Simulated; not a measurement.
**AlCr2C: one candidate structure**

Where does AlCr2C go from the start given, structure listed in a database for this formula (P6_3/mmc, No. 194)?

Program: an electronic-structure code. Level of theory: DFT PBE, scalar-relativistic, plane waves, PAW. These are calculated values, not measurements.

## Step 1: The structure to begin with

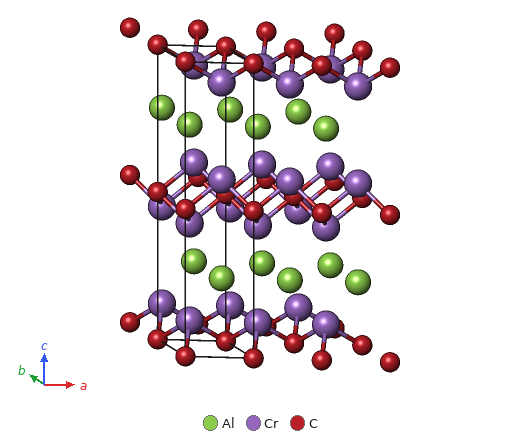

The starting structure, seen slightly off an axis (aluminium green, chromium purple, carbon red). 3×2×1 cells are drawn. Atoms on the faces are drawn again on the opposite ones.

Coordinates:

```xyz
8
Lattice="2.8251 0.0000 0.0000 -1.4126 2.4466 0.0000 0.0000 0.0000 12.6014" Properties=species:S:1:pos:R:3 pbc="T T T"
Al    1.4126    0.8155    3.1503
Al    0.0000    1.6311    9.4510
Cr    0.0000    1.6311    5.2288
Cr    1.4126    0.8155   11.5295
Cr    1.4126    0.8155    7.3725
Cr    0.0000    1.6311    1.0719
C     0.0000    0.0000    6.3007
C     0.0000    0.0000    0.0000
```

## Step 2: Probe: one point at the start

Contents of input.yaml:

```yaml
crystal:
  lattice:
    - [2.8251010646, 0.0, 0.0]
    - [-1.4125505323, 2.4466092902, 0.0]
    - [0.0, 0.0, 12.60137368]
  atoms:
    - { symbol: Al, position: [0.66666667, 0.33333333, 0.25] }
    - { symbol: Al, position: [0.33333333, 0.66666667, 0.75] }
    - { symbol: Cr, position: [0.33333333, 0.66666667, 0.41494116], spin: 3.0 }
    - { symbol: Cr, position: [0.66666667, 0.33333333, 0.91494116], spin: 3.0 }
    - { symbol: Cr, position: [0.66666667, 0.33333333, 0.58505884], spin: 3.0 }
    - { symbol: Cr, position: [0.33333333, 0.66666667, 0.08505884], spin: 3.0 }
    - { symbol: C, position: [0.0, 0.0, 0.5] }
    - { symbol: C, position: [0.0, 0.0, 0.0] }
basis:
  ecutwfc: 420
kpoints:
  mp_grid: { grid: [6, 6, 2] }
hamiltonian:
  xc: pbe
scf:
  occupations: { method: gaussian, width: 0.1 }
  lower_state_search: "off"
output:
  forces: true
  stress: true
  eigenvalues: true
  populations: true
magnetization:
  spin_polarized: true
```

Command:

```sh
$ dft run input.yaml --threads 1 --pin off --max-ram 2560MiB --backend cpu --events-out ev --progress --plain --runs-dir out
```

Output (excerpt; [...] marks lines left out):

```text
[...]
SCF converged after 18 iterations
Magnetization: -0.0000 μB (35.0000 up, 35.0000 down)
Absolute magnetization: 0.0000 μB (∫|ρ↑−ρ↓|, with the PAW one-centre terms)
Spin contamination: 0.0000 ħ² per cell (⟨S²⟩ above its minimum at these occupations)
[...]
Free energy (F): -15089.362157 eV
[...]
E sigma→0 (E₀):  -15089.348221 eV
Entropy (-TS):   -0.027873 eV (-3.484 meV/atom)
Fermi energy:    15.120282 eV
[...]
--- Forces (eV/Å), atoms counted from 1 ---
  atom   1  Al    -0.00000000    -0.00000000     0.00000000
  atom   2  Al    -0.00000000     0.00000000     0.00000000
  atom   3  Cr     0.00000000     0.00000000     0.03622886
  atom   4  Cr     0.00000000    -0.00000000     0.03622886
  atom   5  Cr     0.00000000    -0.00000000    -0.03622886
  atom   6  Cr     0.00000000     0.00000000    -0.03622886
  atom   7  C      0.00000000    -0.00000000     0.00000000
  atom   8  C      0.00000000     0.00000000     0.00000000
[...]
--- Stress (GPa, compression-positive) ---
        3.504538       0.000000       0.000000
        0.000000       3.504538       0.000000
        0.000000       0.000000       3.590613
  P = ⅓ Tr σ = 3.5332 GPa (35.332 kbar)
--- Band table (eV; the first three rows and the last of 28) ---
[...]
--- Löwdin populations: 8 sites ---
  site symbol       q [e]    m [muB]
     0     Al      3.1073     0.0000
     1     Al      3.1073     0.0000
     2     Cr     13.5864    -0.0000
     3     Cr     13.5864    -0.0000
     4     Cr     13.5864    -0.0000
     5     Cr     13.5864    -0.0000
     6      C      4.5531     0.0000
     7      C      4.5531     0.0000
  spilling = 0.004769 (of n_electrons = 70.000000)
```

It took 20 s on 1 thread of Arm Neoverse V1, shared host; peak memory 0.41 GiB.

Per atom:

| atom | Löwdin electrons |
| --- | --- |
| Al1 | 3.11 |
| Al2 | 3.11 |
| Cr3 | 13.59 |
| Cr4 | 13.59 |
| Cr5 | 13.59 |
| Cr6 | 13.59 |
| C7 | 4.55 |
| C8 | 4.55 |

The Löwdin counts miss 0.33 of the 70 electrons, which the atomic orbitals do not span, so they are no charges.

Read-out: pressure 3.5 GPa, largest force 0.04 eV/Å, gap on this mesh none (metal). By this gap the next run takes a mesh of 18×18×4.

(Continued in part 2 of 2.)
